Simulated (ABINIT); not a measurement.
AlP (P6_3mc), treated twice.

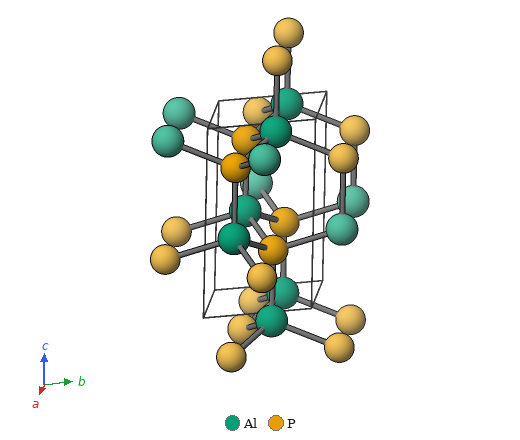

The structure (aluminium teal, phosphorus orange). 2×1×1 cells are drawn. Some periodic images of atoms are drawn too.

Symmetry: P6_3mc, No. 186, hexagonal system. Conventional cell: a = 3.863 Å, b = 3.863 Å, c = 6.341 Å, α = 90.00°, β = 90.00°, γ = 120.00°. Al has 4 P at 2.37 to 2.38 Å nearest. Nearest to P lie 4 Al at 2.37 to 2.38 Å. Farther neighbours are not listed.

```xyz
4
Lattice="3.8635 0.0000 0.0000 -1.9317 3.3459 0.0000 0.0000 0.0000 6.3414" Properties=species:S:1:pos:R:3 pbc="T T T"
Al    0.0000    2.2306    0.0004
Al    1.9317    1.1153    3.1712
P     0.0000    2.2306    2.3776
P     1.9317    1.1153    5.5483
```

The cell and positions are those that the Materials Project relaxed with its own functionals (PBE, PBE+U or r2SCAN), kept fixed. This is not the form that AlP usually takes at ambient conditions.

The first (ABINIT, G0W0 on LDA, norm-conserving files, 3×3×2 mesh, 83 bands, screening to 106.1 eV, Godby-Needs plasmon pole) moved the gap on the mesh from 2.10 eV to 2.89 eV.

Q: What gap does the second give (ABINIT, evGW0 on LDA, norm-conserving files, 3×3×2 mesh, 83 bands, screening to 106.1 eV, Godby-Needs plasmon pole, carried to self-consistency)?

3.01 eV, that is +0.12 eV from the first. Updating the levels in G widens the gap a little.

A denser mesh or path gives a starting gap of 1.81 eV: the GW mesh misses a band edge, so its gaps are not the fundamental one.

The 3×3×2 mesh is coarse for this cell, which bears on the long-range parts of exchange and screening.

Wall times in the study that this comes from, which may hold more runs than are used here (ABINIT, LDA, AlP, 4 atoms, cutoff 18 Ha), all on 4 MPI ranks of Arm Neoverse V2, shared host:

| run | k-mesh | bands | screening cutoff | frequencies | runs | wall time |
| --- | --- | --- | --- | --- | --- | --- |
| SCF | 6×6×4 | – | – | – | 1 | 6 s |
| states at fixed density | 3×3×2 | 91 | – | – | 1 | 12 s |
| screening | 3×3×2 | 83 | 3.9 Ha | plasmon pole | 1 | 4.5 s |
| G0W0 self-energy | 3×3×2 | 83 | 3.9 Ha | plasmon pole | 1 | 4.2 s |
| evGW0 self-energy, one cycle | 3×3×2 | 83 | 3.9 Ha | plasmon pole | 4 | 40 s each |

Each time is that of one step. Some steps read the files of earlier runs, which need not all be listed here.

[Paths, hosts, dates, memory and timing lines, banners, echoed tables and standing remarks are left out of the program output.]

[Logs are printed without paths, hosts, clocks, repeated set-up lines and the standing remarks that a program may print on its own settings, such as how far it seeks lower states.]

[Runs of the session that timed out or met a known fault of the program may be left out.]

[Hosts, paths, dates, database ids (printed as entryN), source tags and the programs' standing remarks are cut or masked in the printed files.]

[G0W0 gaps are taken among the corrected bands and points alone; a level outside them can change the order at an edge.]

[Where the unnamed code stands beside ABINIT at settings called matched, ABINIT's density can come from a denser mesh and the files from another edition; pairs whose starting gaps differed by over 0.03 eV were left out, so agreement reads better than it is.]
